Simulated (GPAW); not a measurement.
# ZrSe2 (P-3m1): changed settings of a GW run in GPAW

What do changed inputs do to GW on ZrSe2 (P-3m1)?

Calculated with GPAW 26.7.0; LDA and many-body steps on it, plane waves.

The database entry behind the starting cell differs from later determinations by our own check (c about 0.8 % long), so it need not match the best structure at ambient conditions.

**1. The structure**

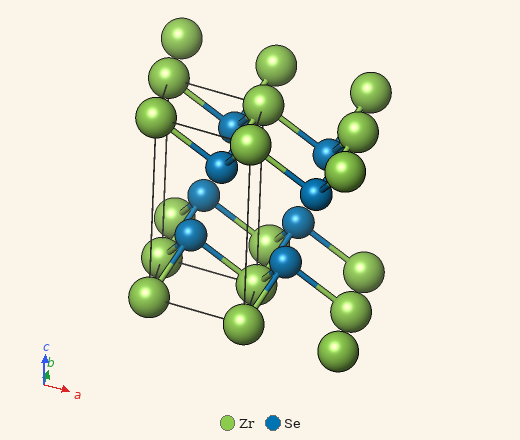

The starting structure, seen slightly off an axis (zirconium green, selenium blue). 2×2×1 cells are drawn. Bonds to atoms that aren't drawn are left out. Some periodic images of atoms are drawn too.

Coordinates:

```xyz
3
Lattice="3.7980 0.0000 0.0000 -1.8990 3.2892 0.0000 0.0000 0.0000 6.1920" Properties=species:S:1:pos:R:3 pbc="T T T"
Zr    0.0000    0.0000    0.0000
Se    0.0000    2.1928    1.5480
Se    1.8990    1.0964    4.6440
```

The cell and positions come from the Crystallography Open Database and are kept as given unless a step says otherwise.

**2. Base**

This step: GPAW 26.7.0; G0W0 on LDA, plane waves, PAW.

Now the one-shot GW correction: screening in the RPA, then the self-energy of the levels asked for.

run.py

```python
import json
import numpy as np
from gpaw.mpi import world
from gpaw.response.g0w0 import G0W0

gw = G0W0('full.gpw',
    filename='gw',
    kpts=[0, 23],
    bands=(10, 14),
    ecut=100,
    nbands=175,
    integrate_gamma='WS',
    ppa=True)
gw.calculate()
res = {mode: {k: v for k, v in r.items() if k != 'sigma_eskwn'}
       for mode, r in gw.all_results.items()}

if world.rank == 0:
    with open('result.json', 'w') as f:
        json.dump(res, f, default=lambda x: x.tolist())
```

Run with:

```
> mpirun -n 8 gpaw python run.py
```

Numbers of over 12 decimals in the logs are rounded to 6 here.

Log:

```text
Using integrator: PointIntegrator
FrequencyGridDescriptor(from 0.000+0.000j to 0.000+27.211j eV, 2 points)
Nonperiodic BCs:  [False False False]
Using integrator: PointIntegrator
FrequencyGridDescriptor(from 0.000+0.000j to 0.000+27.211j eV, 2 points)
Nonperiodic BCs:  [False False False]
  ___  _ _ _
 |   || | | |
 | | || | | |
 |__ ||_____|
 |___|

BZ k-points: Symmetries present (total): 12

  [... matrices ...]
144 k-points: 6 x 6 x 4 Monkhorst-Pack grid + [1/12,1/12,1/8]
24 k-points in the irreducible part of the Brillouin zone
       k-points in crystal coordinates                weights
   0:     0.00000000    0.00000000    0.00000000          1/144
   1:     0.00000000    0.00000000    0.25000000          2/144
   2:     0.00000000    0.00000000    0.50000000          1/144
   3:     0.16666667    0.00000000   -0.25000000          6/144
   4:     0.16666667    0.00000000    0.00000000          6/144
   5:     0.16666667    0.00000000    0.25000000          6/144
   6:     0.16666667    0.00000000    0.50000000          6/144
   7:     0.33333333   -0.16666667    0.00000000          6/144
   8:     0.33333333   -0.16666667    0.25000000         12/144
   9:     0.33333333   -0.16666667    0.50000000          6/144
          ...
  23:     0.50000000    0.50000000    0.50000000          3/144

Distributing spins, k-points and bands (1 x 2 x 4) over 8 processes
Number of blocks: 1

Quasi particle states:
k-points (IBZ indices): [0, 23]
Band range: (10, 14)
  [... matrices ...]
Computational parameters:
Plane wave cut-off: 100 eV
Number of bands: 175
Coulomb cutoff: None
Broadening: 0.1 eV

fxc modes: GW
Kernel: RPA
Using Godby-Needs plasmon-pole approximation:
  Fitting energy: i*E0, E0 = 1.000 Hartree
Summing all q:

Calculating screened Coulomb potential
No Coulomb truncation
FrequencyGridDescriptor(from 0.000+0.000j to 0.000+27.211j eV, 2 points)
Removing empty qpoint cache files...

Calculating chi0 body with:
    Ground state adapter containing:
    Number of spins: 1
    Number of kpoints: 144
    Number of irreducible kpoints: 24
    Number of completely occupied states: 12
    Number of partially occupied states: 12
    Occupied states memory: 2.34375 M / cpu

    Linear response parametrization:
    q_c: [1.3877787807814457e-17, 1.3877787807814457e-17, 0.0]
    Number of frequency points: 2
    Planewave cutoff: 100.0
    Number of bands: 175
    Number of planewaves: 161
    Broadening (eta): 1e-06
    comm.size: 8
    kncomm.size: 8
    blockcomm.size: 1

    Memory estimate of potentially large arrays:
        chi0_wGG: 0.791046 M / cpu
Integrating chi0 body.

Symmetries of q_c:
    Direct symmetries (Uq -> q): 12
    Indirect symmetries (TUq -> q): 0
In total 12 allowed symmetries.

  [... matrices ...]
24 groups of equivalent kpoints. 83.333333% reduction.

Integral kind: response function
Integrating chi0 head and wings.

Symmetries of q_c:
    Direct symmetries (Uq -> q): 12
    Indirect symmetries (TUq -> q): 0
In total 12 allowed symmetries.

  [... matrices ...]
24 groups of equivalent kpoints. 83.333333% reduction.

Integral kind: response function wings

Calculating chi0 body with:
    Ground state adapter containing:
    Number of spins: 1
    Number of kpoints: 144
    Number of irreducible kpoints: 24
    Number of completely occupied states: 12
    Number of partially occupied states: 12
[... the further q-points ...]

Results:
f:      Occupation numbers
eps:     KS-eigenvalues [eV]
vxc:     KS vxc [eV]
exx:     Exact exchange [eV]
sigma:   Self-energies [eV]
dsigma:  Self-energy derivatives
Z:       Renormalization factors
qp:      QP-energies [eV]

k-point 0 (0): (0.000, 0.000, 0.000)                GW
band       f     eps     vxc     exx   sigma  dsigma       Z      qp
                                                                   GW
  10   1.000   5.303 -16.066 -17.461   1.291  -0.276   0.784   5.221
  11   1.000   5.353 -15.796 -17.313   1.400  -0.278   0.782   5.261
  12   0.000   6.321 -16.225 -10.600  -4.382  -0.287   0.777   7.286
  13   0.000   6.321 -16.225 -10.600  -4.382  -0.287   0.777   7.286

k-point 1 (23): (0.500, 0.500, 0.500)                GW
band       f     eps     vxc     exx   sigma  dsigma       Z      qp
                                                                   GW
  10   1.000   4.305 -15.476 -17.514   1.771  -0.283   0.779   4.097
  11   1.000   4.380 -15.356 -17.366   1.759  -0.286   0.777   4.186
  12   0.000   5.639 -14.785  -9.973  -3.856  -0.277   0.783   6.388
  13   0.000   7.775 -17.949 -10.989  -5.370  -0.302   0.768   8.995
```

Elapsed: 2.8 min, on 8 MPI ranks of Intel Xeon Platinum 8259CL at 2.50GHz (Skylake/Cascade Lake), shared host; peak memory 2.6 GiB; 22 min of CPU time.

Numbers from this step:

```yaml
g0w0_gap_on_the_points_computed: 1.126 eV
least_direct_g0w0_gap_on_the_computed_points: 2.025 eV
z_at_the_valence_top: 0.7823
z_at_the_conduction_bottom: 0.7831
starting_gap_on_the_mesh: 0.2860 eV
k_of_the_valence_top: 0, 0, 0
k_of_the_conduction_bottom: 0.5, 0.5, 0.5
```

The gap on the mesh goes from 0.29 eV to 1.13 eV, a correction of +0.84 eV.

**3. Low response cutoff**

Changes to run.py since step 2:

```diff
@@ -9,3 +9,3 @@
     bands=(10, 14),
-    ecut=100,
+    ecut=30,
     nbands=175,
```

Run with:

```
> mpirun -n 8 gpaw python run.py
```

Log:

```text
Using integrator: PointIntegrator
FrequencyGridDescriptor(from 0.000+0.000j to 0.000+27.211j eV, 2 points)
Nonperiodic BCs:  [False False False]
Using integrator: PointIntegrator
FrequencyGridDescriptor(from 0.000+0.000j to 0.000+27.211j eV, 2 points)
Nonperiodic BCs:  [False False False]
  ___  _ _ _
 |   || | | |
 | | || | | |
 |__ ||_____|
 |___|

BZ k-points: Symmetries present (total): 12

  [... matrices ...]
144 k-points: 6 x 6 x 4 Monkhorst-Pack grid + [1/12,1/12,1/8]
24 k-points in the irreducible part of the Brillouin zone
       k-points in crystal coordinates                weights
   0:     0.00000000    0.00000000    0.00000000          1/144
   1:     0.00000000    0.00000000    0.25000000          2/144
   2:     0.00000000    0.00000000    0.50000000          1/144
[...]
9:     0.33333333   -0.16666667    0.50000000          6/144
          ...
  23:     0.50000000    0.50000000    0.50000000          3/144

Distributing spins, k-points and bands (1 x 2 x 4) over 8 processes
Number of blocks: 1

Quasi particle states:
k-points (IBZ indices): [0, 23]
Band range: (10, 14)
  [... matrices ...]
Computational parameters:
Plane wave cut-off: 30 eV
Number of bands: 175
Coulomb cutoff: None
Broadening: 0.1 eV

fxc modes: GW
Kernel: RPA
Using Godby-Needs plasmon-pole approximation:
  Fitting energy: i*E0, E0 = 1.000 Hartree
Summing all q:

Calculating screened Coulomb potential
No Coulomb truncation
FrequencyGridDescriptor(from 0.000+0.000j to 0.000+27.211j eV, 2 points)
Removing empty qpoint cache files...

Calculating chi0 body with:
    Ground state adapter containing:
    Number of spins: 1
    Number of kpoints: 144
    Number of irreducible kpoints: 24
    Number of completely occupied states: 12
[...]
q_c: [1.3877787807814457e-17, 1.3877787807814457e-17, 0.0]
    Number of frequency points: 2
    Planewave cutoff: 30.0
    Number of bands: 175
    Number of planewaves: 35
    Broadening (eta): 1e-06
    comm.size: 8
    kncomm.size: 8
    blockcomm.size: 1

    Memory estimate of potentially large arrays:
        chi0_wGG: 0.037384 M / cpu
Integrating chi0 body.

Symmetries of q_c:
    Direct symmetries (Uq -> q): 12
    Indirect symmetries (TUq -> q): 0
In total 12 allowed symmetries.

  [... matrices ...]
24 groups of equivalent kpoints. 83.333333% reduction.

Integral kind: response function
Integrating chi0 head and wings.

Symmetries of q_c:
    Direct symmetries (Uq -> q): 12
    Indirect symmetries (TUq -> q): 0
In total 12 allowed symmetries.

  [... matrices ...]
24 groups of equivalent kpoints. 83.333333% reduction.

Integral kind: response function wings

Calculating chi0 body with:
    Ground state adapter containing:
    Number of spins: 1
    Number of kpoints: 144
    Number of irreducible kpoints: 24
    Number of completely occupied states: 12
    Number of partially occupied states: 12
[... the further q-points ...]

Results:
f:      Occupation numbers
eps:     KS-eigenvalues [eV]
vxc:     KS vxc [eV]
exx:     Exact exchange [eV]
sigma:   Self-energies [eV]
dsigma:  Self-energy derivatives
Z:       Renormalization factors
qp:      QP-energies [eV]

k-point 0 (0): (0.000, 0.000, 0.000)                GW
band       f     eps     vxc     exx   sigma  dsigma       Z      qp
                                                                   GW
  10   1.000   5.303 -16.066 -17.461   1.761  -0.254   0.797   5.595
  11   1.000   5.353 -15.796 -17.313   1.861  -0.256   0.796   5.626
  12   0.000   6.321 -16.225 -10.600  -4.165  -0.272   0.786   7.468
[...]
k-point 1 (23): (0.500, 0.500, 0.500)                GW
band       f     eps     vxc     exx   sigma  dsigma       Z      qp
                                                                   GW
[...]
12   0.000   5.639 -14.785  -9.973  -3.656  -0.263   0.792   6.554
  13   0.000   7.775 -17.949 -10.989  -5.145  -0.285   0.778   9.188
```

The job ended after 1.9 min (8 MPI ranks; peak memory 2.6 GiB; 15 min of CPU time).

Numbers from this step:

| Quantity | Value |
| --- | --- |
| G0W0 gap on the points computed | 0.9281 eV |
| least direct G0W0 gap on the computed points | 1.842 eV |
| Z at the valence top | 0.7963 |
| Z at the conduction bottom | 0.7918 |
| starting gap on the mesh | 0.2860 eV |
| k of the valence top | 0, 0, 0 |
| k of the conduction bottom | 0.5, 0.5, 0.5 |

**4. Fit frequency of the plasmon pole**

Changes to run.py since step 3:

```diff
@@ -9,6 +9,7 @@
     bands=(10, 14),
-    ecut=30,
+    ecut=100,
     nbands=175,
     integrate_gamma='WS',
-    ppa=True)
+    ppa=True,
+    E0=10.0)
 gw.calculate()
```

Run with:

```
> mpirun -n 8 gpaw python run.py
```

Log:

```text
Using integrator: PointIntegrator
FrequencyGridDescriptor(from 0.000+0.000j to 0.000+10.000j eV, 2 points)
Nonperiodic BCs:  [False False False]
Using integrator: PointIntegrator
FrequencyGridDescriptor(from 0.000+0.000j to 0.000+10.000j eV, 2 points)
Nonperiodic BCs:  [False False False]
  ___  _ _ _
 |   || | | |
 | | || | | |
 |__ ||_____|
 |___|

BZ k-points: Symmetries present (total): 12

  [... matrices ...]
144 k-points: 6 x 6 x 4 Monkhorst-Pack grid + [1/12,1/12,1/8]
24 k-points in the irreducible part of the Brillouin zone
[...]
GW
  10   1.000   5.303 -16.066 -17.461   1.457  -0.323   0.756   5.350
  11   1.000   5.353 -15.796 -17.313   1.571  -0.329   0.752   5.393
  12   0.000   6.321 -16.225 -10.600  -4.229  -0.346   0.743   7.358
[...]
k-point 1 (23): (0.500, 0.500, 0.500)                GW
band       f     eps     vxc     exx   sigma  dsigma       Z      qp
                                                                   GW
[...]
12   0.000   5.639 -14.785  -9.973  -3.679  -0.329   0.753   6.492
  13   0.000   7.775 -17.949 -10.989  -5.296  -0.384   0.722   8.977
```

Run time: 2.7 min. Hardware: 8 MPI ranks; peak memory 2.7 GiB.

This step gave:

```
G0W0 gap on the points computed              : 1.099 eV
least direct G0W0 gap on the computed points : 1.965 eV
starting gap on the mesh                     : 0.2860 eV
k of the valence top                         : 0, 0, 0
k of the conduction bottom                   : 0.5, 0.5, 0.5
```

Against G0W0 in GPAW (6×6×4 mesh, 175 bands, screening to 100 eV, Godby-Needs plasmon pole), the gap moves by −0.027 eV.

**5. No empty band in the sums**

Changes to run.py since step 4:

```diff
@@ -10,6 +10,5 @@
     ecut=100,
-    nbands=175,
+    nbands=12,
     integrate_gamma='WS',
-    ppa=True,
-    E0=10.0)
+    ppa=True)
 gw.calculate()
```

Run with:

```
> mpirun -n 8 gpaw python run.py
```

Log:

```text
Using integrator: PointIntegrator
FrequencyGridDescriptor(from 0.000+0.000j to 0.000+27.211j eV, 2 points)
Nonperiodic BCs:  [False False False]
Using integrator: PointIntegrator
FrequencyGridDescriptor(from 0.000+0.000j to 0.000+27.211j eV, 2 points)
Nonperiodic BCs:  [False False False]
  ___  _ _ _
 |   || | | |
 | | || | | |
 |__ ||_____|
 |___|

BZ k-points: Symmetries present (total): 12

  [... matrices ...]
144 k-points: 6 x 6 x 4 Monkhorst-Pack grid + [1/12,1/12,1/8]
24 k-points in the irreducible part of the Brillouin zone
       k-points in crystal coordinates                weights
   0:     0.00000000    0.00000000    0.00000000          1/144
   1:     0.00000000    0.00000000    0.25000000          2/144
   2:     0.00000000    0.00000000    0.50000000          1/144
[...]
9:     0.33333333   -0.16666667    0.50000000          6/144
          ...
  23:     0.50000000    0.50000000    0.50000000          3/144

Distributing spins, k-points and bands (1 x 2 x 4) over 8 processes
Number of blocks: 1

Quasi particle states:
k-points (IBZ indices): [0, 23]
Band range: (10, 14)
  [... matrices ...]
Computational parameters:
Plane wave cut-off: 100 eV
Number of bands: 12
Coulomb cutoff: None
Broadening: 0.1 eV

fxc modes: GW
Kernel: RPA
Using Godby-Needs plasmon-pole approximation:
  Fitting energy: i*E0, E0 = 1.000 Hartree
Summing all q:

Calculating screened Coulomb potential
No Coulomb truncation
FrequencyGridDescriptor(from 0.000+0.000j to 0.000+27.211j eV, 2 points)
Removing empty qpoint cache files...

Calculating chi0 body with:
    Ground state adapter containing:
    Number of spins: 1
    Number of kpoints: 144
    Number of irreducible kpoints: 24
    Number of completely occupied states: 12
[...]
q_c: [1.3877787807814457e-17, 1.3877787807814457e-17, 0.0]
    Number of frequency points: 2
    Planewave cutoff: 100.0
    Number of bands: 12
    Number of planewaves: 161
    Broadening (eta): 1e-06
    comm.size: 8
    kncomm.size: 8
    blockcomm.size: 1

    Memory estimate of potentially large arrays:
        chi0_wGG: 0.791046 M / cpu
Integrating chi0 body.

Symmetries of q_c:
    Direct symmetries (Uq -> q): 12
    Indirect symmetries (TUq -> q): 0
In total 12 allowed symmetries.

  [... matrices ...]
24 groups of equivalent kpoints. 83.333333% reduction.

Integral kind: response function
Integrating chi0 head and wings.

Symmetries of q_c:
    Direct symmetries (Uq -> q): 12
    Indirect symmetries (TUq -> q): 0
In total 12 allowed symmetries.

  [... matrices ...]
24 groups of equivalent kpoints. 83.333333% reduction.

Integral kind: response function wings

Calculating chi0 body with:
    Ground state adapter containing:
    Number of spins: 1
    Number of kpoints: 144
    Number of irreducible kpoints: 24
    Number of completely occupied states: 12
    Number of partially occupied states: 12
[... the further q-points ...]

Results:
f:      Occupation numbers
eps:     KS-eigenvalues [eV]
vxc:     KS vxc [eV]
exx:     Exact exchange [eV]
sigma:   Self-energies [eV]
dsigma:  Self-energy derivatives
Z:       Renormalization factors
qp:      QP-energies [eV]

k-point 0 (0): (0.000, 0.000, 0.000)                GW
band       f     eps     vxc     exx   sigma  dsigma       Z      qp
                                                                   GW
  10   1.000   5.303 -16.066 -17.461     nan     nan     nan     nan
  11   1.000   5.353 -15.796 -17.313     nan     nan     nan     nan
  12   0.000   6.321 -16.225 -10.600     nan     nan     nan     nan
[...]
k-point 1 (23): (0.500, 0.500, 0.500)                GW
band       f     eps     vxc     exx   sigma  dsigma       Z      qp
                                                                   GW
[...]
12   0.000   5.639 -14.785  -9.973     nan     nan     nan     nan
  13   0.000   7.775 -17.949 -10.989     nan     nan     nan     nan
```

It took 20 s on 8 MPI ranks; peak memory 2.7 GiB; 2.7 min of CPU time.

The run ended normally, though the input holds a fault or crude settings.

The fault put into this input: no empty band in the sums.

**6. Bands and relbands together**

Changes to run.py since step 5:

```diff
@@ -10,5 +10,6 @@
     ecut=100,
-    nbands=12,
+    nbands=175,
     integrate_gamma='WS',
-    ppa=True)
+    ppa=True,
+    relbands=(-1, 1))
 gw.calculate()
```

Run with:

```
> mpirun -n 8 gpaw python run.py
```

Log:

```text
Using integrator: PointIntegrator
FrequencyGridDescriptor(from 0.000+0.000j to 0.000+27.211j eV, 2 points)
Nonperiodic BCs:  [False False False]
Using integrator: PointIntegrator
FrequencyGridDescriptor(from 0.000+0.000j to 0.000+27.211j eV, 2 points)
Nonperiodic BCs:  [False False False]

--- the script ended with ---
ValueError: Use bands or relbands!
```

It took 14 s on 8 MPI ranks; peak memory 1.2 GiB.

The run stopped with an error after 14 s.

The program's words: ValueError: Use bands or relbands!

The fault put into this input: bands and relbands together.

**7. Side by side**

Times are wall times on 8 MPI ranks of Intel Xeon Platinum 8259CL at 2.50GHz (Skylake/Cascade Lake), shared host, good to a factor of about two.

```csv
run,mesh,bands,screening cutoff (eV),DFT gap (eV),gap on the mesh (eV),direct (eV),time
base,6×6×4,175,100,0.286,1.126,2.025,2.8 min
low response cutoff,6×6×4,175,30,0.286,0.928,1.842,1.9 min
fit frequency of the plasmon pole,6×6×4,175,100,0.286,1.099,1.965,2.7 min
```

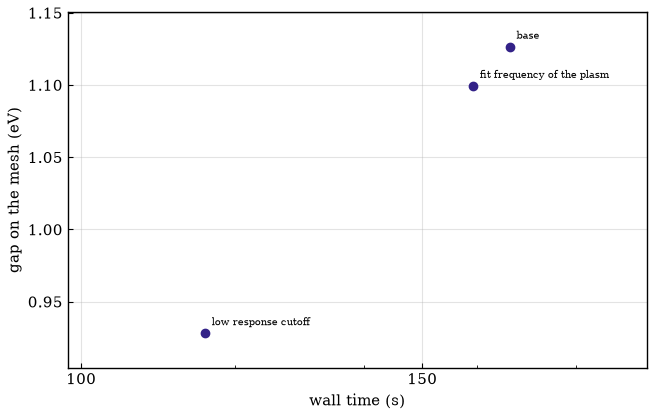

Result against wall time.

**8. Summary of results**

| Quantity | Value |
| --- | --- |
| base | 1.126 eV |
| low response cutoff | 0.928 eV |
| fit frequency of the plasmon pole | 1.099 eV |
| known limits | not at the basis limit; no spin-orbit coupling; coarse k mesh |

What this shows: Low response cutoff: −0.198 eV against base (keys changed: ecut_chi). Fit frequency of the plasmon pole: −0.027 eV against base (keys changed: E0). Bands and cutoff are finite, so the gap is not at the basis limit. The miss can reach some tenths of an eV and take either sign; the mesh is an error of its own. These stock PAW sets were not made for GW; the filled d or f shell of Se lies in the frozen core, which bears on start and correction. In the G0W0 runs levels were corrected at 2 k points alone, so a gap called «on the mesh» is the least over those, and an edge elsewhere would be missed. The 6×6×4 mesh is coarse for this cell, which bears on the long-range parts of exchange and screening. The many-body steps are scalar-relativistic: spin-orbit coupling is not in them.

[Paths, hosts, dates, memory and timing lines, banners, echoed tables and standing remarks are left out of the program output.]

[Logs are printed without paths, hosts, clocks, repeated set-up lines and the standing remarks that a program may print on its own settings, such as how far it seeks lower states.]

[Runs of the session that timed out or met a known fault of the program may be left out.]

[Hosts, paths, dates, database ids (printed as entryN), source tags and the programs' standing remarks are cut or masked in the printed files.]
